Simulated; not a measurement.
# Single-point calculation, with input and output: Si16O31 (part 1 of 2)

Si16O31 (defect cell, 47 atoms in the cell), computed with DFT PBE, scalar-relativistic, plane waves, PAW, spin-polarised.

The structure derives from an entry of the Crystallography Open Database.

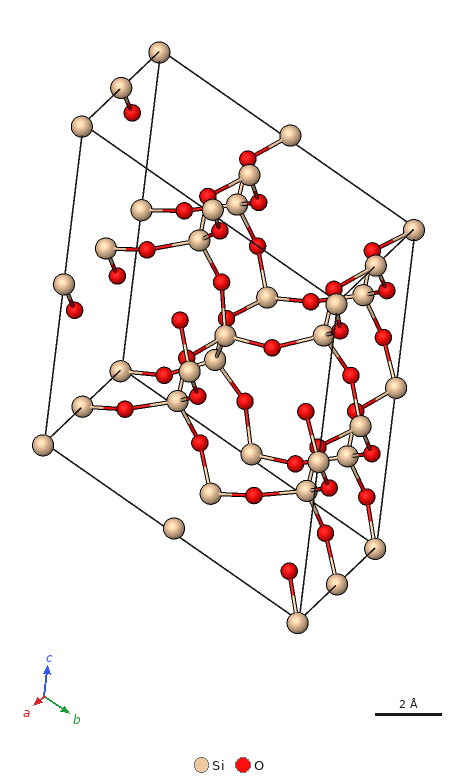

Figure 1. The input geometry (ball-and-stick view of the cell of the calculation, seen slightly off an axis). An atom can appear more than once, as a periodic image. Near neighbours in the periodic cell (some may lie outside the picture): Si has 4 O at 1.62 to 1.64 Å; Si has 3 O at 1.64 to 1.65 Å and 1 Si at 2.44 Å; O has 2 Si at 1.62 to 1.65 Å.

## The input
```yaml
crystal:
  lattice:
    - [9.4962, 0.0, 0.0]
    - [0.0, 9.4962, 0.0]
    - [-4.7481, -4.7481, 7.488]
  atoms:
    - { symbol: Si, position: [-0.0149606171, -0.0079468313, -0.0153868217] }
    - { symbol: Si, position: [8.16005e-05, 0.0008157764, 0.4980901099] }
    - { symbol: Si, position: [0.4979173502, 0.0124114838, 0.5002872845] }
    - { symbol: Si, position: [0.4931057382, -0.0043527758, -0.006517119] }
    - { symbol: Si, position: [0.0039495315, 0.4950313667, 0.500615891] }
    - { symbol: Si, position: [0.0280079926, 0.513552974, 0.0245328303] }
    - { symbol: Si, position: [0.506224959, 0.5016134013, 0.0054636544] }
    - { symbol: Si, position: [0.4637283114, 0.474464455, 0.4759449474] }
    - { symbol: Si, position: [0.1614753327, 0.3732958638, 0.2736292443] }
    - { symbol: Si, position: [0.1325037589, 0.3770755885, 0.7563241373] }
    - { symbol: Si, position: [0.6404489774, 0.3823442835, 0.7650162506] }
    - { symbol: Si, position: [0.6214645572, 0.3693033427, 0.2491445393] }
    - { symbol: Si, position: [0.1193828277, 0.8709916672, 0.7442961687] }
    - { symbol: Si, position: [0.1275321574, 0.886984698, 0.2494735491] }
    - { symbol: Si, position: [0.6254096407, 0.8776358538, 0.2517329438] }
    - { symbol: Si, position: [0.5974398084, 0.8638390278, 0.7251361081] }
    - { symbol: O, position: [0.320020271, 0.5009309592, 0.8756062428] }
    - { symbol: O, position: [0.8323830252, 0.5000762391, 0.9051489198] }
    - { symbol: O, position: [0.8126960648, 0.4878972791, 0.3749865596] }
    - { symbol: O, position: [0.3055903267, 1.0001418258, 0.8740768154] }
    - { symbol: O, position: [0.312715995, 1.0196972091, 0.3748978778] }
    - { symbol: O, position: [0.812740408, 1.0040348469, 0.3749651915] }
    - { symbol: O, position: [0.7931222923, 0.9694476767, 0.844260798] }
    - { symbol: O, position: [0.1053794413, 0.1819320386, 0.1055340499] }
    - { symbol: O, position: [0.1280614226, 0.1877341307, 0.6302199086] }
    - { symbol: O, position: [0.6333529094, 0.1951515867, 0.6294157676] }
    - { symbol: O, position: [0.6202369143, 0.1824156876, 0.1193562395] }
    - { symbol: O, position: [0.123933772, 0.6848907266, 0.6209581778] }
    - { symbol: O, position: [0.1382022195, 0.7040028287, 0.1264498242] }
    - { symbol: O, position: [0.6308075568, 0.6900141139, 0.1338263548] }
    - { symbol: O, position: [0.5530481547, 0.6715293472, 0.5687511272] }
    - { symbol: O, position: [0.0778442537, 0.3753738691, 0.385049304] }
    - { symbol: O, position: [0.0784190928, 0.3824246278, 0.8893815595] }
    - { symbol: O, position: [0.5715335445, 0.3765681944, 0.8836299629] }
    - { symbol: O, position: [0.5473265765, 0.365117498, 0.364489306] }
    - { symbol: O, position: [0.0542022174, 0.8677845378, 0.8662248061] }
    - { symbol: O, position: [0.0656372767, 0.8809464434, 0.3730845952] }
    - { symbol: O, position: [0.5597387041, 0.8826951772, 0.376629314] }
    - { symbol: O, position: [0.5472958439, 0.8679852044, 0.8605131642] }
    - { symbol: O, position: [0.0720411183, 0.4774862075, 0.1807537437] }
    - { symbol: O, position: [0.0053346216, 0.4379905065, 0.6305011182] }
    - { symbol: O, position: [0.5199250635, 0.4511900987, 0.6440585209] }
    - { symbol: O, position: [0.5015794152, 0.4387765243, 0.1287041069] }
    - { symbol: O, position: [-0.0052339355, 0.9310903528, 0.6160193878] }
    - { symbol: O, position: [-0.0079013253, 0.9405010536, 0.120228597] }
    - { symbol: O, position: [0.4974739744, 0.932409836, 0.1195617566] }
    - { symbol: O, position: [0.4873341513, 0.9525647533, 0.6234262663] }
magnetization:
  spin_polarized: true
basis:
  ecutwfc: 420
  fft_grid_basis: typed
kpoints:
  mp_grid: { grid: [2, 2, 2] }
hamiltonian:
  xc: pbe
  pseudopotentials: { kind: paw }
scf:
  occupations: { method: gaussian, width: 0.05 }
  n_extra_bands: 17
output:
  forces: true
  stress: false
  eigenvalues: true
  bader: false
  write_density: false
  volumetric_format: npy
  populations: true
  band_densities:
    - { e_range: [-3.3, -2.69] }
    - { e_range: [2.69, 3.3] }
    - { e_range: [-2.95, -2.67] }
  dos:
    e_range: [-30, 8]
    de: 0.02
    method: { smearing: { sigma: 0.03, scheme: gaussian } }
    projected: { site_lists: { O: [O], Si: [Si] } }
checkpoint:
  read: start.run
  write: ck
  compress: false
  write_wavefunctions: false
  write_every: 100000
```

Hardware: 4 threads of Arm Neoverse V2, 24 GiB of memory available, shared host.

Launched with:
```bash
dft run input.yaml --threads 4 --pin off --max-ram 10240MiB --backend cpu --events-out ev --progress --plain --runs-dir out
```

## Output
```
Warning: checkpoint.read: spin seed differs: saved b8e92eb02617…, current 41879481ceb7…; the loaded state replaces the seed-built initial guess (but the starting_ns of a DFT+U solve that opens without the state's occupation matrices), so the run may converge into the producing seed's basin, or, where the symmetry group that follows from this deck's starting moments and starting_ns does not hold the saved magnetisation, lose that magnetisation at its first build. Where atoms have moved since the state was saved, this difference can also decide whether moments are moved with them. A self-consistent run of this deck without the state starts from its starting moments and, under a DFT+U term, its starting_ns
scf.n_extra_bands = 17 over 125 filled bands (N_el = 250.0): the run solves 142 bands
Engine: dft, aarch64-unknown-linux-gnu
Pseudopotentials: kind: paw
Pseudopotential: Si, paw, valence charge 4, recommended cutoff 420 eV (normal), Si.paw
Pseudopotential: O, paw, valence charge 6, recommended cutoff 420 eV (normal), O.paw
Functional definition: PBE
  parameter kappa = 0.804
  parameter beta = 0.06672455060314922
  exchange = pbe_x(kappa = kappa, mu = beta*pi^2/3)
  correlation = pbe_c(beta = beta)
Crystal: 47 atoms, lattice volume = 675.251 Å³
Basis set: ecut = 420 eV, 13185 PW (Γ), exchange–correlation on 128×128×144 points (8 copies of the dense FFT grid, shifted against one another)
Bands: 142, of which v1, the nominal top of the filled ones, is band 125 counted from 1 (124 counted from 0)
Symmetry: 1 space group operations
Space group: P1 (ITA 1), of the structure as read, at distance tolerance 8.8e-5 Å
k-points: 8
Non-local potential: Si, projectors of the file, l = 0: 2, l = 1: 2, l = 2: 2
Non-local potential: O, projectors of the file, l = 0: 2, l = 1: 2, l = 2: 1
PAW form: soft (Blöchl's): semilocal exchange-correlation on the pseudo side does not see the compensation charge
PAW one-centre angular grid: Si, 110 points (default); XC on 64 Gauss nodes
PAW one-centre angular grid: O, 110 points (default); XC on 64 Gauss nodes
Initial density: read from a saved state, or passed on in memory by an earlier SCF of this step, an earlier step, the calling program or the single point that the run made first
Stability of the state it starts from, as read at its close in the collinear treatment: not read negative (Ritz values of 1 − χ₀K, real part plus size of imaginary part, from 0.77 to 0.84, by its mixing steps under no symmetry); its run was given moments
Initial wavefunctions: pseudopotential atomic-orbital guess
Functional: x = pbe(κ = 0.804, μ = 0.2195149727645171), c = pbe(β = 0.06672455060314922)
iter 1 solved again at ethr=7.61e-8 eV; its pass at ethr=3.10e-3 eV (dr2=1.90e-4 eV) is discarded
SCF iter   1: F=—  HF=-27815.109270 eV  |F-HF|=—  |Δ(HF+E_count)|=         —  Δρ=6.86e-7 (↑6.86e-7 ↓5.83e-7)  dr2=7.80e-9  dr2_m=2.05e-10  M=0.000 μB ∫|m|=0.000 μB  β_m=0.30  ethr=7.61e-8  ⟨swp⟩=4.2  Hψ=20586  notcnv=0
eigensolver tolerance schedule: the retry pair's looser diagonalisation over-reported the residual by 24377.52 of it (diagonalisation noise at 1.49 of the residual, at the tolerance the schedule requests for it); recorded, not acted on — ethr = c·dr2/N_el stays at c = 1.0e-1
preconditioner: auto → Resta (q_TF=auto, 2.312 Å⁻¹)  ε∞=3.3  [insulator: Δε(μ)=5.407 eV  Ē_g=14.996 eV  σ=0.050 eV  W_gap=1.00  n_scr=144 (ndim 8)  ℏωp=22.6 eV  f_vac=0.203  D(μ)=0.00/eV (n_scr^D=0)  ε∞_Penn≈3.3]
spin=Collinear: Resta preconditioning applied to the charge; magnetization (m = ρ↑ − ρ↓) channel mixes plain (no charge-response kernel on spin).
SCF iter   2: F=—  HF=-27815.109881 eV  |F-HF|=—  |Δ(HF+E_count)|=   6.11e-4  Δρ=2.75e-7 (↑2.75e-7 ↓2.18e-7)  dr2=1.43e-9  dr2_m=1.26e-10  M=0.000 μB ∫|m|=0.000 μB  β_m=0.38  ethr=3.12e-12  ⟨swp⟩=11.2  Hψ=11436  notcnv=0
SCF iter   3: F=-27815.109881 eV  HF=-27815.109881 eV  |F-HF|=6.44e-10  |Δ(HF+E_count)|=  6.04e-10  Δρ=1.29e-7 (↑1.19e-7 ↓1.29e-7)  dr2=4.35e-10  dr2_m=5.27e-11  M=0.000 μB ∫|m|=0.000 μB  ethr=1.00e-12  ⟨swp⟩=1.0  Hψ=5907  notcnv=0
SCF 1 converged in 3 iterations: F = -27815.109881 eV  dr2 = 4.35e-10
  greatest PAW one-centre occupation: 0.863 electrons in one spin orbital (limit 2), on the O atom at site 28 (counted from 0), in its partial waves of l = 0
SCF converged after 3 iterations
Magnetization: 0.0000 μB (125.0000 up, 125.0000 down)
Absolute magnetization: 0.0000 μB (∫|ρ↑−ρ↓|, with the PAW one-centre terms)
Spin contamination: 0.0000 ħ² per cell (⟨S²⟩ above its minimum at these occupations)
Per-site moments (μB) at R_I (Å): [(5.827095784675297e-8, 0.6708796586459655), (5.841436876136409e-9, 0.6704462096952667), (2.0297398792778527e-9, 0.6711521083905266), (3.846094350471585e-9, 0.6701906599685598), (5.310071940746657e-8, 0.6716720114196073), (5.154144143650859e-8, 0.6707086071224513), (2.0150735347472015e-9, 0.670222529754949), (-2.7823426329308725e-8, 0.6769908728761025), (-2.716263065702946e-8, 0.6769690318517391), (3.552852159411877e-9, 0.6701898935851673), (5.785731235641824e-8, 0.6708981342122796), (5.344470688487024e-8, 0.6716529849174554), (1.3765466052045157e-9, 0.6702179752352945), (2.240366193718158e-9, 0.6711682839926828), (6.799761785895032e-9, 0.6704491267492941), (5.0745013968806324e-8, 0.6707119086667241), (8.307279813316988e-10, 0.6707467235805735), (6.833341838723424e-8, 0.6708981342122796), (5.210095056058944e-8, 0.6717664339189636), (1.435428835527073e-9, 0.6707392276011356), (-6.943455611700525e-9, 0.6748549001088092), (-1.5468499072550076e-8, 0.6721462748835088), (6.946700521756436e-8, 0.6708796586459655), (-6.397994840541259e-7, 0.6719558487320431), (-6.2077179995374955e-9, 0.6701898935851673), (1.801709159681815e-8, 0.6711521083905266), (1.8854364018943586e-8, 0.670590087083639), (2.028211800938101e-8, 0.6708220980016555), (1.1458563399423994e-8, 0.6713784326804325), (-5.579716837118357e-9, 0.6707848357152694), (-6.028011838507059e-7, 0.6713309943452975), (-6.048967734272148e-7, 0.6724753149570764), (2.2576197140085296e-8, 0.6704974301792431), (2.3975109702705263e-8, 0.670222529754949), (-6.030277784074053e-7, 0.6724872685990567), (2.2222706346253264e-8, 0.6702179752352945), (-1.6117329495643631e-9, 0.6717147901640597), (-2.5117499272064804e-9, 0.671723255012934), (2.1393527171092785e-8, 0.6704979544144511), (-6.015400253436371e-7, 0.6713376608952735), (1.8636667025297545e-8, 0.6705775554462405), (-6.385885332912323e-7, 0.6719686788664421), (1.8934185649979396e-8, 0.6707921239669242), (-3.99335257541956e-9, 0.6707849915221724), (1.689825862782804e-8, 0.6711682839926828), (-6.422403854074117e-9, 0.6701906599685598), (1.3264865061755991e-8, 0.6713825189685275)]
Free energy (F): -27815.109881 eV
Harris-Foulkes:  -27815.109881 eV  (|F-HF|=6.44e-10)
Internal energy: -27815.109881 eV  (E = F + TS)
E sigma→0 (E₀):  -27815.109881 eV
Fermi energy:    4.540559 eV
--- Per-component energies (eV) ---
  E_band       = -1338.349930
  E_kinetic    = 6242.848937
  E_local      = -17201.725729  (includes V_loc(G=0)·N_el)
  E_nonlocal   = 1872.014608
  E_hartree    = 6313.305648
  E_xc         = -3190.920146
  E_vxc        = -3694.511429  (∫ρ·V_xc dr)
  E_paw        = -13136.320833  (= ΣΔE_a)
  E_vpaw       = -1183.666645  (= ΣTr[D̂ρ^β])
  E_aug_tail   = 0.080054  (compensation charges beyond the density's cutoff)
  E_ewald      = -8714.392419
  E_smearing   = -0.000000  (= −TS)
  E_closure    = 0.000000  (closes the sum)
  Σ components = -27815.109881   (vs F -27815.109881, Δ=0.00e0)
```

Time and hardware: the run behind this (47 atoms in its input, 3 SCF iterations) needed 34 s of wall time on 4 threads of Arm Neoverse V2. The machine was shared, so the time is rough. The program was a development build.
